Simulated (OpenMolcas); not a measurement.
**Multiconfigurational calculation, with input and output: V²⁺**

- system: V²⁺, among 4 point charges of −1 e at 2 Å, tetrahedron (Td), whose field is part of the energies.
- method: state-averaged CASSCF, active space 3 electrons in the shell 3d, basis ANO-RCC-VDZP, DKH2 scalar Hamiltonian, spin-orbit coupling by RASSI with atomic mean-field integrals (OpenMolcas)

### Input file
```
&GATEWAY
Coord
1

V 0.0 0.0 0.0
Basis=ANO-RCC-VDZP
Group=NoSym
NoMove
AngMom=0.0 0.0 0.0
AMFI
XField
4 Angstrom 0
1.154701 1.154701 1.154701 -1.000000
1.154701 -1.154701 -1.154701 -1.000000
-1.154701 1.154701 -1.154701 -1.000000
-1.154701 -1.154701 1.154701 -1.000000
&SEWARD
&RASSCF
FileOrb=start.orb
Symmetry=1
Spin=4
nActEl=3 0 0
Inactive=9
Ras2=5
CIRoot=10 10 1
SDav=10
CIMx=300
Iter=120 100
PrWF=0.3
OrbListing=Nothing
MaxOrb=0
>>> COPY $Project.JobIph JOB001
&RASSCF
FileOrb=start.orb
Symmetry=1
Spin=2
nActEl=3 0 0
Inactive=9
Ras2=5
CIRoot=40 40 1
SDav=40
CIMx=300
Iter=120 100
PrWF=0.3
OrbListing=Nothing
MaxOrb=0
>>> COPY $Project.JobIph JOB002
&RASSI
NrOfJobIphs=2 10 40
1 2 3 4 5 6 7 8 9 10
1 2 3 4 5 6 7 8 9 10 11 12 13 14 15 16 17 18 19 20 21 22 23 24 25 26 27
28 29 30 31 32 33 34 35 36 37 38 39 40
IphNames
JOB001
JOB002
EJob
SpinOrbit
DIPRint=1.0
SOCoupling=1000.0
Subsets=2
Property=9
'ANGMOM' 1 'ANGMOM' 2 'ANGMOM' 3 'MLTPL  1' 1 'MLTPL  1' 2 'MLTPL  1' 3
'AMFI' 1 'AMFI' 2 'AMFI' 3
SOProperty=3
'ANGMOM' 1 'ANGMOM' 2 'ANGMOM' 3
```

The file start.orb holds starting orbitals from an earlier step. A driver script formed the levels outside the program, from RASSI's spin-orbit matrix and the active-space energies, averaged over the components of each term or state.

Hardware: 1 CPU thread, shared host.

Launched with:
```bash
OMP_NUM_THREADS=1 MOLCAS_MEM=1689 MOLCAS_PROJECT=a pymolcas a.inp > a.log  # once for each step of the input, in one work folder
```

### The program's output (extracts)
```
--- SEWARD ---
Basis set label: V.ANO-RCC...5S4P2D1F.

      Electronic valence basis set:
      ------------------
      Associated Effective Charge  23.000000 au
      Associated Actual Charge     23.000000 au
      Nuclear Model: Point charge

      Shell  nPrim  nBasis  Cartesian Spherical Contaminant
         s      21       5        X
         p      15       4        X
         d      10       2                 X
         f       6       1                 X
                  Relativistic Douglas-Kroll-Hess integrals:
                    - DKH order of Hamiltonian: 2
                    - DKH order of Properties : 0
                  Atomic mean-field integrals
--- RASSCF ---
Wave function specifications:
      -----------------------------

      Number of closed shell electrons          18
      Number of electrons in active shells       3
      Max number of holes in RAS1 space          0
      Max nr of electrons in RAS3 space          0
      Number of inactive orbitals                9
      Number of active orbitals                  5
      Number of secondary orbitals              20
      Spin quantum number                      1.5
      State symmetry                             1
Orbital specifications:
      -----------------------

      Symmetry species                           1
                                                 a
      Frozen orbitals                            0
      Inactive orbitals                          9
      Active orbitals                            5
      RAS1 orbitals                              0
      RAS2 orbitals                              5
      RAS3 orbitals                              0
      Secondary orbitals                        20
      Deleted orbitals                           0
      Number of basis functions                 34
      Number of CSFs                            10
      Number of root(s) required                10
      Iter CI   SX   CI       RASSCF       Energy    max ROT     max BLB   max BLB  Level Ln srch  Step   QN
          iter iter root      energy       change     param      element    value   shift minimum  type update
 Nr of preliminary CI iterations:   1
        1   1    7    0  -949.47241875    0.00E+00  -1.05E-01*   7  20 1 -1.22E-01*  0.42   0.00    SX    NO
        2   1    7    0  -949.51577984   -4.34E-02*  2.23E-02    9  22 1  7.88E-02*  0.54   0.00    SX    NO
        3   1    6    0  -949.51921854   -3.44E-03* -8.92E-03    3  20 1  6.27E-03*  0.52   0.00    SX    NO
        4   1    6    0  -949.51958299   -3.64E-04*  4.66E-03    8  21 1  4.87E-03*  0.52   0.00    SX    NO
        5   1    5    0  -949.51964158   -5.86E-05*  2.96E-03   11  17 1  9.10E-04*  0.52   1.64    LS   YES
        6   1    5    0  -949.51965216   -1.06E-05* -1.13E-03    9  22 1 -2.51E-03*  0.52   1.01    QN   YES
        7   1    5    0  -949.51965682   -4.66E-06* -2.56E-04    7  20 1 -2.31E-04*  0.52   1.02    QN   YES
        8   1    4    0  -949.51965713   -3.06E-07* -1.56E-04   13  26 1 -7.71E-05   0.52   1.61    LS   YES
        9   1    4    0  -949.51965718   -5.12E-08*  1.11E-05    7  20 1  3.89E-05   0.52   1.00    QN   YES
       10   1    4    0  -949.51965718   -2.24E-09   3.40E-06    8  18 1  8.52E-06   0.52   1.27    QN   YES
      Convergence after 10 iterations
       11   1    4    0  -949.51965718   -1.77E-10   3.40E-06    7  11 1 -1.22E-06   0.52   1.27    QN   YES
      Natural orbitals and occupation numbers for root  1
      sym 1:   0.085174   0.914826   0.914826   0.085174   1.000000
      Natural orbitals and occupation numbers for root  2
      sym 1:   0.935596   0.064404   1.000000   0.064404   0.935596
      Natural orbitals and occupation numbers for root  3
      sym 1:   0.130150   0.869850   0.869850   0.130150   1.000000
::    RASSCF root number  1 Total energy:   -949.54386844
::    RASSCF root number  2 Total energy:   -949.54386844
::    RASSCF root number  3 Total energy:   -949.54386844
::    RASSCF root number  4 Total energy:   -949.53768664
::    RASSCF root number  5 Total energy:   -949.53768664
::    RASSCF root number  6 Total energy:   -949.53768664
::    RASSCF root number  7 Total energy:   -949.53015859
::    RASSCF root number  8 Total energy:   -949.47391601
::    RASSCF root number  9 Total energy:   -949.47391601
::    RASSCF root number 10 Total energy:   -949.47391601
--- RASSCF ---
Wave function specifications:
      -----------------------------

      Number of closed shell electrons          18
      Number of electrons in active shells       3
      Max number of holes in RAS1 space          0
      Max nr of electrons in RAS3 space          0
      Number of inactive orbitals                9
      Number of active orbitals                  5
      Number of secondary orbitals              20
      Spin quantum number                      0.5
      State symmetry                             1
Orbital specifications:
      -----------------------

      Symmetry species                           1
                                                 a
      Frozen orbitals                            0
      Inactive orbitals                          9
      Active orbitals                            5
      RAS1 orbitals                              0
      RAS2 orbitals                              5
      RAS3 orbitals                              0
      Secondary orbitals                        20
      Deleted orbitals                           0
      Number of basis functions                 34
      Number of CSFs                            40
      Number of root(s) required                40
      Iter CI   SX   CI       RASSCF       Energy    max ROT     max BLB   max BLB  Level Ln srch  Step   QN
          iter iter root      energy       change     param      element    value   shift minimum  type update
 Nr of preliminary CI iterations:   1
        1   1    5    0  -949.42512342    0.00E+00   1.55E-02   12  25 1 -1.08E-02*  0.52   0.00    SX    NO
        2   1    6    0  -949.42625610   -1.13E-03*  2.54E-03    7  20 1 -1.33E-02*  0.50   0.00    SX    NO
        3   1    5    0  -949.42638806   -1.32E-04*  1.72E-03    7  20 1 -1.94E-03*  0.51   0.00    SX    NO
        4   1    5    0  -949.42640834   -2.03E-05*  9.01E-04    7  20 1 -1.39E-03*  0.50   0.00    SX    NO
        5   1    5    0  -949.42641220   -3.86E-06*  7.37E-04    7  20 1 -3.87E-04*  0.50   1.82    LS   YES
        6   1    5    0  -949.42641318   -9.84E-07*  2.53E-04    7  20 1  4.36E-04*  0.50   1.00    QN   YES
        7   1    4    0  -949.42641336   -1.72E-07*  1.24E-04   12  25 1  4.47E-05   0.50   1.16    QN   YES
        8   1    4    0  -949.42641339   -3.13E-08*  2.95E-05    3  20 1  1.47E-05   0.50   1.29    QN   YES
        9   1    3    0  -949.42641339   -2.04E-09   9.39E-07    7  20 1 -2.19E-06   0.50   1.01    QN   YES
      Convergence after  9 iterations
       10   1    3    0  -949.42641339   -7.28E-12   9.39E-07    7  17 1 -4.61E-07   0.50   1.01    QN   YES
      Natural orbitals and occupation numbers for root  1
      sym 1:   0.838884   0.238571   0.192431   0.280913   1.449200
      Natural orbitals and occupation numbers for root  2
      sym 1:   1.449200   0.236039   0.282179   0.193697   0.838884
      Natural orbitals and occupation numbers for root  3
      sym 1:   0.956274   0.427883   0.600043   0.426025   0.589775
::    RASSCF root number  1 Total energy:   -949.47780104
::    RASSCF root number  2 Total energy:   -949.47780104
::    RASSCF root number  3 Total energy:   -949.47555355
::    RASSCF root number  4 Total energy:   -949.47555355
::    RASSCF root number  5 Total energy:   -949.47555355
::    RASSCF root number  6 Total energy:   -949.47434841
::    RASSCF root number  7 Total energy:   -949.47434841
::    RASSCF root number  8 Total energy:   -949.47434841
::    RASSCF root number  9 Total energy:   -949.47213892
::    RASSCF root number 10 Total energy:   -949.45552081
::    RASSCF root number 11 Total energy:   -949.45552081
::    RASSCF root number 12 Total energy:   -949.45552081
::    RASSCF root number 13 Total energy:   -949.45307172
::    RASSCF root number 14 Total energy:   -949.45307172
::    RASSCF root number 15 Total energy:   -949.45307172
::    RASSCF root number 16 Total energy:   -949.45275372
::    RASSCF root number 17 Total energy:   -949.45275372
::    RASSCF root number 18 Total energy:   -949.45275372
::    RASSCF root number 19 Total energy:   -949.45109996
::    RASSCF root number 20 Total energy:   -949.45109996
::    RASSCF root number 21 Total energy:   -949.44680166
::    RASSCF root number 22 Total energy:   -949.44680166
::    RASSCF root number 23 Total energy:   -949.44680166
::    RASSCF root number 24 Total energy:   -949.44375719
::    RASSCF root number 25 Total energy:   -949.44375719
::    RASSCF root number 26 Total energy:   -949.44199410
::    RASSCF root number 27 Total energy:   -949.44199410
::    RASSCF root number 28 Total energy:   -949.44199410
::    RASSCF root number 29 Total energy:   -949.38928999
::    RASSCF root number 30 Total energy:   -949.38928999
--- RASSI ---
SPIN-FREE ENERGIES:
  (Shifted by EMIN (a.u.) =       -949.5438684429)

 SF State       Relative EMIN(au)   Rel lowest level(eV)    D:o, cm**(-1)      L_eff

     1             0.0000000000        0.0000000000              0.0000         3.0
     2             0.0000000000        0.0000000000              0.0000         3.0
     3             0.0000000000        0.0000000000              0.0000         3.0
     4             0.0061818079        0.1682155612           1356.7500         3.0
     5             0.0061818079        0.1682155612           1356.7500         3.0
     6             0.0061818079        0.1682155612           1356.7500         3.0
     7             0.0137098507        0.3730640419           3008.9644         3.0
    11             0.0660674078        1.7977857519          14500.1200         4.0
    12             0.0660674078        1.7977857519          14500.1200         4.0
    13             0.0683148976        1.8589430651          14993.3870         4.0
    14             0.0683148976        1.8589430651          14993.3870         4.0
    15             0.0683148976        1.8589430651          14993.3870         4.0
    16             0.0695200279        1.8917363306          15257.8825         4.0
    17             0.0695200279        1.8917363306          15257.8825         4.0
    18             0.0695200279        1.8917363306          15257.8825         4.0
    10             0.0699524367        1.9035027729          15352.7852         1.0
     8             0.0699524367        1.9035027729          15352.7852         1.0
     9             0.0699524367        1.9035027729          15352.7852         1.0
    19             0.0717295233        1.9518597642          15742.8107         4.0
    20             0.0883476353        2.4040616290          19390.0647         2.9
    21             0.0883476353        2.4040616290          19390.0647         2.9
    22             0.0883476353        2.4040616290          19390.0647         2.9
    23             0.0907967272        2.4707048146          19927.5782         4.9
    24             0.0907967272        2.4707048146          19927.5782         4.9
    25             0.0907967272        2.4707048146          19927.5782         4.9
    26             0.0911147197        2.4793578310          19997.3695         4.6
    27             0.0911147197        2.4793578310          19997.3695         4.6
    28             0.0911147197        2.4793578310          19997.3695         4.6
    29             0.0927684849        2.5243590745          20360.3290         4.9
    30             0.0927684849        2.5243590745          20360.3290         4.9
    31             0.0970667796        2.6413216315          21303.6957         4.0
    32             0.0970667796        2.6413216315          21303.6957         4.0
    33             0.0970667796        2.6413216315          21303.6957         4.0
    34             0.1001112504        2.7241659033          21971.8798         2.2
    35             0.1001112504        2.7241659033          21971.8798         2.2
    36             0.1018743433        2.7721421045          22358.8339         2.6
    37             0.1018743433        2.7721421045          22358.8339         2.6
    38             0.1018743433        2.7721421045          22358.8339         2.6
    39             0.1545784526        4.2062939795          33926.0489         3.0
    40             0.1545784526        4.2062939795          33926.0489         3.0
Eigenvalues of complex Hamiltonian:
   -----------------------------------
  (Shifted by EMIN (a.u.) =       -949.5438684429)

 SO State       Relative EMIN(au)   Rel lowest level(eV)    D:o, cm**(-1)     J-value

     1            -0.0008231606        0.0000000000              0.0000         1.9
     2            -0.0008231606        0.0000000000              0.0000         2.0
     3            -0.0008231606        0.0000000000              0.0000         1.9
     4            -0.0008231606        0.0000000000              0.0000         2.0
     5            -0.0006629316        0.0043600554             35.1662         2.2
     6            -0.0006629316        0.0043600554             35.1662         2.2
     7             0.0002858339        0.0301772788            243.3962         2.8
     8             0.0002858339        0.0301772788            243.3962         3.0
     9             0.0002858339        0.0301772788            243.3962         3.1
    10             0.0002858339        0.0301772788            243.3962         2.7
    11             0.0009712622        0.0488287327            393.8303         3.4
    12             0.0009712622        0.0488287327            393.8303         3.4
    13             0.0058608443        0.1818810398           1466.9695         2.6
    14             0.0058608443        0.1818810398           1466.9695         2.6
    15             0.0059742613        0.1849672753           1491.8617         2.7
    16             0.0059742613        0.1849672753           1491.8617         2.5
    17             0.0059742613        0.1849672753           1491.8617         2.7
    18             0.0059742613        0.1849672753           1491.8617         2.5
    19             0.0064152633        0.1969675503           1588.6504         3.0
    20             0.0064152633        0.1969675503           1588.6504         3.0
    21             0.0065552210        0.2007759924           1619.3676         2.8
    22             0.0065552210        0.2007759924           1619.3676         3.5
    23             0.0065552210        0.2007759924           1619.3676         3.5
    24             0.0065552210        0.2007759924           1619.3676         2.8
    25             0.0138366526        0.3989138403           3217.4571         2.7
    26             0.0138366526        0.3989138403           3217.4571         3.2
    27             0.0138366526        0.3989138403           3217.4571         3.2
    28             0.0138366526        0.3989138403           3217.4571         2.7
    29             0.0659056385        1.8157831283          14645.2786         3.4
    30             0.0659056385        1.8157831283          14645.2786         3.4
    31             0.0659056385        1.8157831283          14645.2786         2.7
    32             0.0659056385        1.8157831283          14645.2786         2.7
    33             0.0677117137        1.8649289383          15041.6663         2.8
    34             0.0677117137        1.8649289383          15041.6663         2.8
    35             0.0685842486        1.8886718221          15233.1656         3.3
    36             0.0685842486        1.8886718221          15233.1656         3.3
    37             0.0685842486        1.8886718221          15233.1656         3.6
    38             0.0685842486        1.8886718221          15233.1656         3.6
    39             0.0690948539        1.9025660988          15345.2305         3.1
    40             0.0690948539        1.9025660988          15345.2305         3.1
    41             0.0692190081        1.9059445073          15372.4792         0.6
Weights of the five most important spin-orbit-free states for each spin-orbit state.

 SO State  Total energy (au)           Spin-free states, spin, and weights
 -------------------------------------------------------------------------------------------------------
    1        -0.000823       3 1.5  0.5352    1 1.5  0.2421    2 1.5  0.1969    5 1.5  0.0096    6 1.5  0.0090
    2        -0.000823       2 1.5  0.4180    1 1.5  0.4091    3 1.5  0.1470    4 1.5  0.0121    6 1.5  0.0076
    3        -0.000823       3 1.5  0.4897    2 1.5  0.3087    1 1.5  0.1758    5 1.5  0.0113    4 1.5  0.0089
    4        -0.000823       1 1.5  0.4719    2 1.5  0.3753    3 1.5  0.1270    6 1.5  0.0121    5 1.5  0.0073
    5        -0.000663       3 1.5  0.3316    1 1.5  0.3316    2 1.5  0.3316    6 1.5  0.0017    5 1.5  0.0017
    6        -0.000663       1 1.5  0.3316    3 1.5  0.3316    2 1.5  0.3316    4 1.5  0.0017    6 1.5  0.0017
    7         0.000286       3 1.5  0.5641    2 1.5  0.2347    1 1.5  0.1831    5 1.5  0.0061    6 1.5  0.0060
    8         0.000286       1 1.5  0.4597    2 1.5  0.4507    3 1.5  0.0717    4 1.5  0.0062    6 1.5  0.0059
    9         0.000286       3 1.5  0.4080    2 1.5  0.3722    1 1.5  0.2018    6 1.5  0.0063    4 1.5  0.0063
   10         0.000286       1 1.5  0.4648    3 1.5  0.2655    2 1.5  0.2517    5 1.5  0.0066    4 1.5  0.0056
   11         0.000971       3 1.5  0.3309    2 1.5  0.3309    1 1.5  0.3309    5 1.5  0.0024    6 1.5  0.0024
   12         0.000971       3 1.5  0.3309    2 1.5  0.3309    1 1.5  0.3309    4 1.5  0.0024    5 1.5  0.0024
```

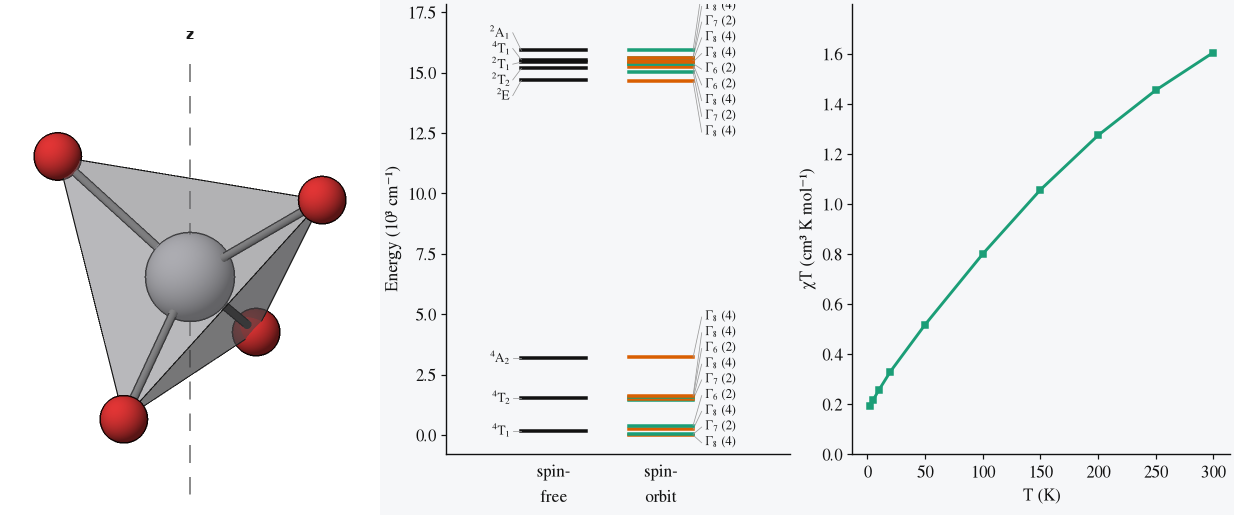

**Figure 1.** V²⁺ (3d³) among 4 point charges of −1 e at 2 Å, arranged as: tetrahedron (Td), with its levels and susceptibility. Labels give the representation in O, Td, D4 or D3 as the site allows (double group for half-integer spin) where it could be assigned and, in brackets, the degeneracy; spin-free states, where drawn, share the zero of the spin-orbit levels. Powder susceptibility by Van Vleck's formula. The ground level is Γ₈, 4-fold degenerate, 100 % from states of spin multiplicity 4. The next level lies at 35 cm⁻¹ (Γ₇). The lowest spin-free state is ⁴T₁, from the free-ion F term; of the same spin there follow at 1,360 cm⁻¹ (⁴T₂), 3,010 cm⁻¹ (⁴A₂) and 15,400 cm⁻¹ (⁴T₁) above it. A ligand-field fit to the spin-free states gives |10Dq| = 1,680 cm⁻¹, B = 934 and C = 3,530 cm⁻¹ (rms misfit 80 cm⁻¹). χT is 0.193 cm³ K mol⁻¹ at 2 K and 1.61 at 300 K, an effective moment of 3.58 μB.

### Key numbers

| quantity | value |
| --- | --- |
| outcome | converged |
| energy of the lowest spin-free term | −949.54387 hartree |
| energy of the lowest spin-orbit level | −949.54469 hartree |
| largest spread among components of a term | 0.0 cm⁻¹ |
| wall time | 9.4 s |

### Notes

Without dynamic correlation the splittings between terms come out too large, often by 20 to 50 %. Limits: point charges lack covalency, field too small at true ligand charges.
